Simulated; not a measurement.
# Charge state +1 of Br_Cl in Na2MgCl4 (Pbam), part 2 of 3

Wanted: the geometry of Br_Cl at charge +1 in Na2MgCl4 (Pbam), and the states that it brings. We take a cell of 42 host atoms with 1 Cl taken out and 1 Br put in.

Plane-wave PAW DFT, PBEsol; relaxation and single points of a defect supercell at fixed charge in a uniform background.

So far: The starting structure; Relaxing the atoms, PBEsol.

## 2. Relaxing the atoms, PBEsol (continued)

Level of this step: plane-wave PAW DFT, PBEsol; relaxation of all atoms of a defect supercell at fixed charge in a uniform background.

Relaxation path:

| step | energy less that of the first step (eV) | largest force component (eV/Å) |
| --- | --- | --- |
| 1 | 0.0000 | 0.5216 |
| 2 | -0.2865 | 0.2421 |
| 3 | -0.3726 | 0.0712 |
| 4 | -0.3809 | 0.0398 |
| 5 | -0.3822 | 0.0220 |

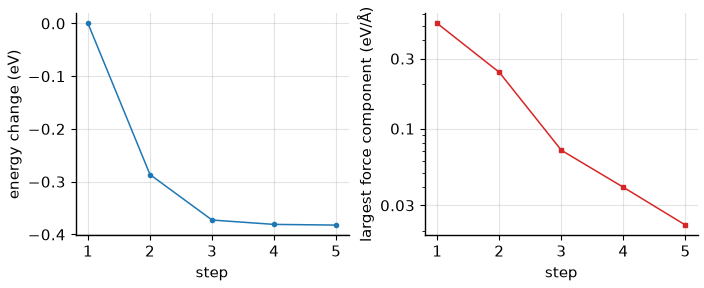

Energy and largest force along the relaxation.

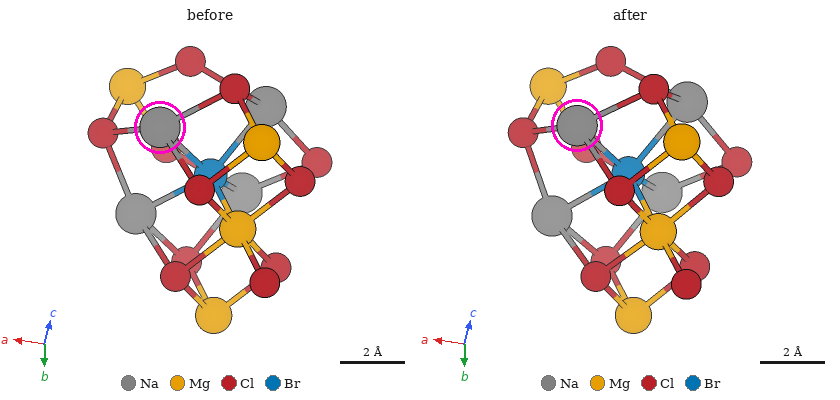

Before and after: the atoms that start within 5 Å of the centre. Na30, which moves most, is ringed if it is among them.

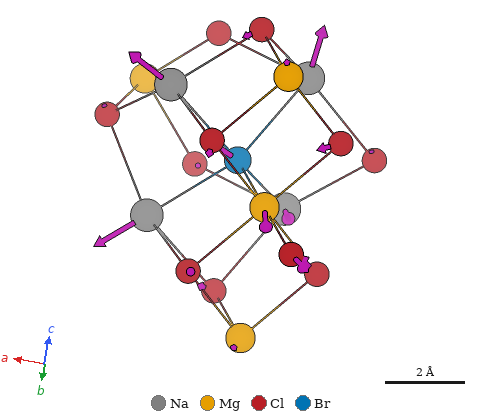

Displacements in the relaxation from the typed sites near the centre, exaggerated, the mean shift taken out; the longest in the cell stands for 0.16 Å.

The atoms that moved most (Å, from the sites as typed, ahead of the random displacement, the mean shift of all atoms taken out):

| atom | dx | dy | dz | length |
| --- | --- | --- | --- | --- |
| Na30 | 0.117 | 0.048 | 0.094 | 0.158 |
| Na17 | -0.020 | -0.121 | -0.092 | 0.154 |
| Na16 | 0.115 | 0.044 | -0.087 | 0.150 |
| Na31 | -0.018 | -0.115 | 0.091 | 0.147 |
| Mg33 | -0.012 | 0.137 | 0.005 | 0.138 |
| Br37 | 0.072 | -0.089 | -0.008 | 0.115 |
| Cl38 | -0.044 | 0.079 | 0.002 | 0.090 |
| Cl28 | 0.047 | -0.002 | 0.036 | 0.059 |

The largest force component ends at 0.0220 eV/Å, within the tolerance of 0.03 eV/Å. The energy fell by 0.38 eV, counted from the randomly displaced start.

Neighbours of Br37 at the end:

| atom | distance (Å) |
| --- | --- |
| Mg33 | 2.699 |
| Na16 | 2.873 |
| Na30 | 2.892 |
| Na17 | 2.897 |
| Na31 | 2.904 |
| Cl27 | 3.567 |
| Cl41 | 3.572 |
| Cl35 | 3.574 |
| Cl28 | 3.622 |

## 3. Single point

This run also reports how far each state near the gap is spread, and the spin density at the nuclei.

qp1_M1.point/input.yaml

```yaml
crystal:
  checkpoint: "../qp1_M1.relax.run"
  host: checkpoint
total_charge: 1
basis:
  ecutwfc: 420
  xc_grid: 2
hamiltonian:
  xc: pbesol
kpoints:
  mp_grid: { grid: [1, 1, 1], shift: [0.25, 0.25, 0.25] }
magnetization:
  spin_polarized: true
  initial_magnetization: 1
  spin_locking: { lock_magnetization: hard }
scf:
  occupations: { method: fixed }
  max_iter: 100
output:
  forces: true
  eigenvalues: true
  charged_corrections:
    epsilon: [2.7, 2.76, 2.77]
    static_epsilon: [6.43, 8.7, 6.62]
    defect_position: [0.620101, 0.30343, 0.666667]
  eigenstates: { localisation: true }
  populations: true
  efg: {}
checkpoint:
  read: "../qp1_M1.relax.run"
  write: "../qp1_M1.point.run"
  compress: false
  write_wavefunctions: false
  write_every: 100000
```

Started as:

```bash
$ dft run input.yaml --threads 2 --pin off --max-ram 3768MiB --backend cpu --events-out ev --progress --plain --runs-dir out
```

Numbers of over 12 decimals in the logs are rounded to 6 here.

Output:

```text
[...]
crystal.checkpoint: the structure is that of <dir>, a `relax` run, at its step 5: its result, under pbesol at a charge of 1 e; 42 atoms read, 0 with a starting moment; crystal.structure_sha256 for this input is
[...]
Crystal: 42 atoms, lattice volume = 922.779 Å³
Basis set: ecut = 420 eV, 18023 PW (Γ), exchange–correlation on 96×160×160 points (8 copies of the dense FFT grid, shifted against one another)
Bands: 210, of which v1, the nominal top of the filled ones, is band 168 counted from 1 (167 counted from 0)
Symmetry: 1 space group operations
[...]
k-points: 1
[...]
Stability of the state it starts from, as read at its close in the collinear treatment: not read negative (Ritz values of 1 − χ₀K, real part plus size of imaginary part, from 0.99 to 1.2, by its mixing steps under no symmetry); [...]
Starting moments: Σ|m| = 1 μB on 42 of 42 sites; this step starts from the density that it was given
[...]
SCF iter   1: F=—  HF=-56396.089242 eV  |F-HF|=—  |Δ(HF+E_count)|=         —  Δρ=3.23e-7 (↑2.35e-7 ↓3.23e-7)  dr2=3.12e-9  dr2_m=1.22e-10  M=1.000 μB ∫|m|=1.056 μB  β_m=0.30  ethr=2.92e-12  ⟨swp⟩=3.5  Hψ=1031  notcnv=0
[...]
SCF iter   2: F=-56396.089242 eV  HF=-56396.089242 eV  |F-HF|=2.12e-9  |Δ(HF+E_count)|=   1.27e-9  Δρ=2.02e-7 (↑1.78e-7 ↓2.02e-7)  dr2=1.37e-9  dr2_m=3.16e-11  M=1.000 μB ∫|m|=1.056 μB  ethr=1.00e-12  ⟨swp⟩=2.0  Hψ=478  notcnv=0
SCF 1 converged in 2 iterations: F = -56396.089242 eV  dr2 = 1.37e-9
[...]
SCF converged after 2 iterations
[...]
Magnetization: 1.0000 μB (168.0000 up, 167.0000 down)
Absolute magnetization: 1.0538 μB (∫|ρ↑−ρ↓|, with the PAW one-centre terms)
[...]
Per-site moments (μB) at R_I (Å): [(0.000183327, 1.143131), (0.000102184, 1.139889), (4.3212788586612886e-5, 1.138076), [... 39 left out ...]
Free energy (F): -56396.089242 eV
[...]
Internal energy: -56396.089242 eV  (E = F + TS)
E sigma→0 (E₀):  -56396.089242 eV
Fermi energy:    1.849237 (↑ 1.833792, ↓ 1.849237) eV
[...]
--- Forces (eV/Å), atoms counted from 1 ---
  atom   1  Na     0.00061966     0.00521982     0.00010388
  atom   2  Na    -0.00037675    -0.00294964    -0.00283904
  [... 13 atoms left out ...]
  atom  16  Na    -0.00031721     0.00071671    -0.00314618
  atom  17  Na     0.00140071     0.00155289     0.00172874
  [... 9 atoms left out ...]
  atom  27  Cl     0.00031542    -0.00704816     0.00366424
  atom  28  Cl     0.00755178    -0.00897311     0.00136551
  [... 1 atom left out ...]
  atom  30  Na    -0.00084437     0.00381337    -0.00078506
  atom  31  Na    -0.00328210     0.00731180    -0.00269347
  [... 1 atom left out ...]
  atom  33  Mg     0.01370327     0.02200791     0.01293420
  [... 3 atoms left out ...]
  atom  37  Br    -0.00742163    -0.01050839    -0.00382847
  [... 3 atoms left out ...]
  atom  41  Cl    -0.00996744    -0.00619091    -0.00145796
  atom  42  Cl     0.00904264    -0.00301737    -0.00348959
  max |Σ_I F_I| component: 4.72e-5 eV/Å
--- PAW observables at the nuclei: V_zz in 10²¹ V/m², potentials from the cell's mean, atoms counted from 1 ---
  [... 30 lines on atoms farther from the defect left out ...]
  atom  16  Na V_zz =    -0.408974   η = 0.9281   by run symmetry: allowed
            electrostatic potential = -975.691707 V   contact ρ = 5875.900464 e/Å³   contact ρ_s (e/Å³): all electrons -0.010396, valence -0.009918
  atom  17  Na V_zz =    -0.476692   η = 0.6932   by run symmetry: allowed
[...]
atom  27  Cl V_zz =    +1.960569   η = 0.4981   by run symmetry: allowed
[...]
atom  28  Cl V_zz =    +2.421892   η = 0.8137   by run symmetry: allowed
[...]
atom  30  Na V_zz =    -0.402397   η = 0.9355   by run symmetry: allowed
[...]
atom  31  Na V_zz =    -0.474215   η = 0.6988   by run symmetry: allowed
[...]
atom  33  Mg V_zz =    +0.329402   η = 0.0342   by run symmetry: allowed
[...]
atom  37  Br V_zz =   +20.944222   η = 0.6308   by run symmetry: allowed
[...]
atom  41  Cl V_zz =    +1.767956   η = 0.6657   by run symmetry: allowed
[...]
atom  42  Cl V_zz =    -1.982516   η = 0.9640   by run symmetry: allowed
[...]
F Makov-Payne    = n/a  (the rows are of the electrons' constant alone; dft place-levels tells what screens the charge)
[...]
--- Band table (eV) ---
[...]
--- Löwdin populations: 42 sites ---
  site symbol       q [e]    m [muB]
     0     Na      8.3042    -0.0006
     1     Na      8.3043    -0.0004
  [... 13 atoms left out ...]
    15     Na      8.3138    -0.0013
    16     Na      8.3153    -0.0012
  [... 9 atoms left out ...]
    26     Cl      7.6170     0.0619
    27     Cl      7.6214     0.0577
  [... 1 atom left out ...]
    29     Na      8.3136    -0.0012
    30     Na      8.3153    -0.0012
  [... 1 atom left out ...]
    32     Mg      8.5103    -0.0016
  [... 3 atoms left out ...]
    36     Br      7.4230     0.2307
  [... 3 atoms left out ...]
    40     Cl      7.6218     0.0549
    41     Cl      7.6239     0.0536
  spilling = 0.003986 (of n_electrons = 335.000000)
```

It took 32 s on 2 threads of Arm Neoverse V2, shared host; peak memory 2 GiB.

States next to the filling edge at the first k-point, on the run's own zero (eigenstates.tsv). The participation number counts the atoms that a state is spread over, of 42; bands count from 0.

| spin | band | energy (eV) | occupation | participation | largest share on | share |
| --- | --- | --- | --- | --- | --- | --- |
| down | 161 | 1.679 | 1.00 | 20.9 | Cl14 | 0.10 |
| down | 162 | 1.702 | 1.00 | 21.6 | Cl21 | 0.08 |
| down | 163 | 1.724 | 1.00 | 19.6 | Cl14 | 0.10 |
| down | 164 | 1.756 | 1.00 | 15.9 | Br37 | 0.13 |
| down | 165 | 1.804 | 1.00 | 13.1 | Br37 | 0.18 |
| down | 166 | 1.849 | 1.00 | 10.5 | Br37 | 0.26 |
| down | 167 | 1.926 | 0.00 | 13.7 | Br37 | 0.21 |
| down | 168 | 7.607 | 0.00 | 39.1 | Mg33 | 0.04 |
| down | 169 | 8.347 | 0.00 | 37.0 | Mg34 | 0.05 |
| down | 170 | 8.495 | 0.00 | 38.2 | Mg33 | 0.05 |
| down | 171 | 8.574 | 0.00 | 28.2 | Mg19 | 0.08 |
| up | 162 | 1.664 | 1.00 | 22.5 | Br37 | 0.07 |
| up | 163 | 1.676 | 1.00 | 20.5 | Cl41 | 0.08 |
| up | 164 | 1.703 | 1.00 | 17.1 | Br37 | 0.14 |
| up | 165 | 1.747 | 1.00 | 19.8 | Cl11 | 0.09 |
| up | 166 | 1.791 | 1.00 | 12.8 | Br37 | 0.20 |
| up | 167 | 1.834 | 1.00 | 23.1 | Br37 | 0.10 |
| up | 168 | 7.598 | 0.00 | 39.0 | Mg33 | 0.04 |
| up | 169 | 8.332 | 0.00 | 36.9 | Mg34 | 0.05 |
| up | 170 | 8.484 | 0.00 | 37.8 | Mg33 | 0.06 |
| up | 171 | 8.565 | 0.00 | 28.3 | Mg19 | 0.08 |
| up | 172 | 8.755 | 0.00 | 31.9 | Mg6 | 0.06 |

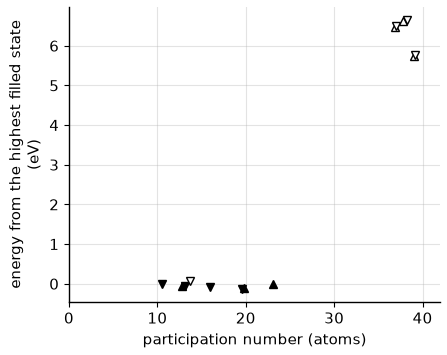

States next to the filling edge at the first k-point: energy against spread. Filled marks are occupied, open marks empty; triangles up and down are the spins.

Under PBEsol at one point at (¼, ¼, ¼), the highest filled state is spin down, spread over 11 of 42 atoms, and the lowest empty one, 0.08 eV above it, is spin down, spread over 14 of 42 atoms.

Valence electrons by atom (Löwdin), nearest atoms first, with the excess over far atoms of the same element, which can also hold differences between inequivalent host sites (the log counts sites from 0):

| atom | distance from the centre (Å) | electrons | excess |
| --- | --- | --- | --- |
| Br37 | 0.11 | 7.423 | - |
| Mg33 | 2.59 | 8.510 | 0.011 |
| Na31 | 2.90 | 8.315 | 0.010 |
| Na17 | 2.91 | 8.315 | 0.010 |
| Na16 | 2.92 | 8.314 | 0.009 |
| Na30 | 2.93 | 8.314 | 0.009 |
| Cl41 | 3.51 | 7.622 | -0.016 |
| Cl27 | 3.52 | 7.617 | -0.021 |

The largest moments in the atoms' spheres: Br37 0.17, Cl35 0.06, Cl27 0.05, Cl28 0.05, Cl41 0.04, Cl42 0.04 μB.

Contact couplings A = (2/3) μ0 ge μB gN μN ρs / (2S h), for each element's most abundant magnetic isotope:

| atom | isotope | distance from the centre (Å) | contact spin density (e/Å³) | A (MHz) |
| --- | --- | --- | --- | --- |
| Br37 | 79Br | 0.11 | -0.0460 | -7.7 |
| Na16 | 23Na | 2.92 | -0.0104 | -1.8 |
| Na30 | 23Na | 2.93 | -0.00988 | -1.7 |
| Na17 | 23Na | 2.91 | -0.00851 | -1.5 |
| Cl27 | 35Cl | 3.52 | 0.0229 | 1.5 |
| Na31 | 23Na | 2.90 | -0.00825 | -1.4 |
| Cl35 | 35Cl | 3.66 | 0.0212 | 1.4 |
| Cl28 | 35Cl | 3.53 | 0.0206 | 1.3 |
| Cl41 | 35Cl | 3.51 | 0.0202 | 1.3 |
| Cl42 | 35Cl | 3.55 | 0.0190 | 1.2 |

## 4. A variation

The first relaxation is repeated from another random start, with a change in its input.

qp1_M1.try0/input.yaml

```yaml
crystal:
  lattice:
    - [6.87985061, 0.0, 0.0]
    - [0.0, 11.78917421, 0.0]
    - [0.0, 0.0, 11.37719258]
  atoms:
    - { symbol: Na, position: [0.08588898, 0.6808967, 0.16666667] }
    - { symbol: Na, position: [0.91411102, 0.3191033, 0.16666667] }
[... 13 atom lines left out ...]
    - { symbol: Na, position: [0.91411102, 0.3191033, 0.5] }
    - { symbol: Na, position: [0.41411102, 0.1808967, 0.5] }
[... 8 atom lines left out ...]
    - { symbol: Cl, position: [0.76370264, 0.04401789, 0.5] }
    - { symbol: Cl, position: [0.73629736, 0.54401789, 0.5] }
    - { symbol: Cl, position: [0.26370264, 0.45598211, 0.5] }
[... 1 atom line left out ...]
    - { symbol: Na, position: [0.91411102, 0.3191033, 0.83333333] }
    - { symbol: Na, position: [0.41411102, 0.1808967, 0.83333333] }
[... 1 atom line left out ...]
    - { symbol: Mg, position: [0.5, 0.5, 0.66666667] }
[... 1 atom line left out ...]
    - { symbol: Cl, position: [0.12053902, 0.19631038, 0.66666667] }
[... 1 atom line left out ...]
    - { symbol: Br, position: [0.62053902, 0.30368962, 0.66666667] }
[... 3 atom lines left out ...]
    - { symbol: Cl, position: [0.73629736, 0.54401789, 0.83333333] }
    - { symbol: Cl, position: [0.26370264, 0.45598211, 0.83333333] }
  host:
    repeats: [1, 1, 3]
    atoms:
      - { symbol: Na, position: [0.08588898, 0.6808967, 0.5] }
      - { symbol: Na, position: [0.91411102, 0.3191033, 0.5] }
      # ... 12 more atoms of the perfect host
total_charge: 1
basis:
  ecutwfc: 420
  xc_grid: 2
hamiltonian:
  xc: pbesol
kpoints:
  mp_grid: { grid: [1, 1, 1], shift: [0.25, 0.25, 0.25] }
magnetization:
  spin_polarized: true
  initial_magnetization: 1
  spin_locking: { lock_magnetization: hard }
scf:
  occupations: { method: fixed }
  max_iter: 100
output:
  forces: true
  charged_corrections:
    epsilon: [2.7, 2.76, 2.77]
    static_epsilon: [6.43, 8.7, 6.62]
    defect_position: [0.620101, 0.30343, 0.666667]
relax:
  f_tol: 0.05
  max_steps: 40
  random_displacement: { seed: 5192 }
```

Output:

```text
[...]
Crystal: 42 atoms, lattice volume = 922.779 Å³
Basis set: ecut = 420 eV, 18023 PW (Γ), exchange–correlation on 96×160×160 points (8 copies of the dense FFT grid, shifted against one another)
Bands: 210, of which v1, the nominal top of the filled ones, is band 168 counted from 1 (167 counted from 0)
Symmetry: 1 space group operations
k-points: 1
[...]
Starting moments: Σ|m| = 1 μB on 42 of 42 sites
[...]
SCF iter   1: F=—  HF=-56414.518150 eV  |F-HF|=—  |Δ(HF+E_count)|=         —  Δρ=3.54e-2 (↑3.20e-2 ↓3.54e-2)  dr2=3.85e1  dr2_m=7.51e-2  M=1.000 μB ∫|m|=1.022 μB  β_m=0.30  ethr=3.10e-3  ⟨swp⟩=6.0  Hψ=1230  notcnv=0  defer=72
[...]
SCF iter  14: F=-56395.582784 eV  HF=-56395.582784 eV  |F-HF|=2.50e-7  |Δ(HF+E_count)|=   8.43e-6  Δρ=9.87e-6 (↑3.58e-6 ↓9.87e-6)  dr2=3.43e-6  dr2_m=1.58e-7  M=1.000 μB ∫|m|=1.055 μB  ethr=5.08e-9  ⟨swp⟩=3.0  Hψ=829  notcnv=0
SCF 1 converged in 14 iterations: F = -56395.582784 eV  dr2 = 3.43e-6
[...]
relax step   1: F+E_penalty+E_count = -56395.58278420 eV  Δ(F+E_penalty+E_count) = +0.000e0 eV  max|allowed force component| = 1.520e0 eV/Å  Δτ_max = 0.0000 Å  (14 SCF iters, dr2 threshold 6.25e-5 eV, accepted)
[...]
relax step   2: F+E_penalty+E_count = -56395.95030386 eV  Δ(F+E_penalty+E_count) = -3.675e-1 eV  max|allowed force component| = 6.871e-1 eV/Å  Δτ_max = 0.1536 Å  (10 SCF iters, dr2 threshold 1.00e-4 eV, accepted)
[...]
atom  16  Na    -0.01282111     0.00021764    -0.00239059
  atom  17  Na    -0.00357261     0.00282013    -0.00908386
  [... 9 atoms left out ...]
  atom  27  Cl    -0.00295744    -0.00203734     0.00957983
  atom  28  Cl     0.01184416    -0.00470955     0.01500383
  [... 1 atom left out ...]
  atom  30  Na    -0.00692886     0.00269981     0.00584957
  atom  31  Na    -0.00496738     0.00665729     0.00790585
  [... 1 atom left out ...]
  atom  33  Mg     0.00483473     0.00919026     0.00902566
  [... 3 atoms left out ...]
  atom  37  Br     0.02038842    -0.00961347    -0.00036148
  [... 3 atoms left out ...]
  atom  41  Cl     0.00326396     0.00316857    -0.00288088
  atom  42  Cl     0.01065909     0.00118906    -0.00973129
  max |Σ_I F_I| component: 3.98e-5 eV/Å
[...]
--- Band table (eV) ---
[...]
--- Relaxed structure (5 steps of the walk, 5 accepted, 0 SCFs on fresh bases) ---
  F+E_penalty+E_count = -56396.08926731 eV   max|allowed force component| = 3.846e-2 eV/Å
  atoms:
    - { symbol: Na, position: [0.084229, 0.681394, 0.165934] }
    - { symbol: Na, position: [0.914502, 0.318601, 0.166290] }
    [... 13 atoms left out ...]
    - { symbol: Na, position: [0.931111, 0.322741, 0.491983] }
    - { symbol: Na, position: [0.410996, 0.169469, 0.491358] }
    [... 9 atoms left out ...]
    - { symbol: Cl, position: [0.736736, 0.545775, 0.501023] }
    - { symbol: Cl, position: [0.271513, 0.455143, 0.503170] }
    [... 1 atom left out ...]
    - { symbol: Na, position: [0.930333, 0.323254, 0.840550] }
    - { symbol: Na, position: [0.410386, 0.171227, 0.840483] }
    [... 1 atom left out ...]
    - { symbol: Mg, position: [0.499458, 0.511819, 0.667340] }
    [... 3 atoms left out ...]
    - { symbol: Br, position: [0.627720, 0.295486, 0.664534] }
    [... 3 atoms left out ...]
    - { symbol: Cl, position: [0.736683, 0.545574, 0.831644] }
    - { symbol: Cl, position: [0.269736, 0.456308, 0.831281] }
[key lines of the parts left out:]
SCF converged after 10 iterations
Magnetization: 1.0000 μB (168.0000 up, 167.0000 down)
Free energy (F): -56396.089267 eV
Fermi energy:    1.851468 (↑ 1.834925, ↓ 1.851468) eV
```

Wall time 2.7 min (2 threads); peak memory 2 GiB.

What was changed: loose forces. The energy stays within 0.1 meV, so this change doesn't matter here.

(Continued in part 3 of 3.)

[Logs are printed without paths, hosts, clocks, repeated set-up lines and the standing remarks that a program may print on its own settings, such as how far it seeks lower states.]

[Hosts, paths, dates, database ids (printed as entryN), source tags and the programs' standing remarks are cut or masked in the printed files.]

[A defect's name tells the site on which it was built; relaxed atoms can leave that site.]

[For some hosts the program warned that the k-mesh of the response run may be too coarse for force constants and the static dielectric constant; such warnings are not shown here.]
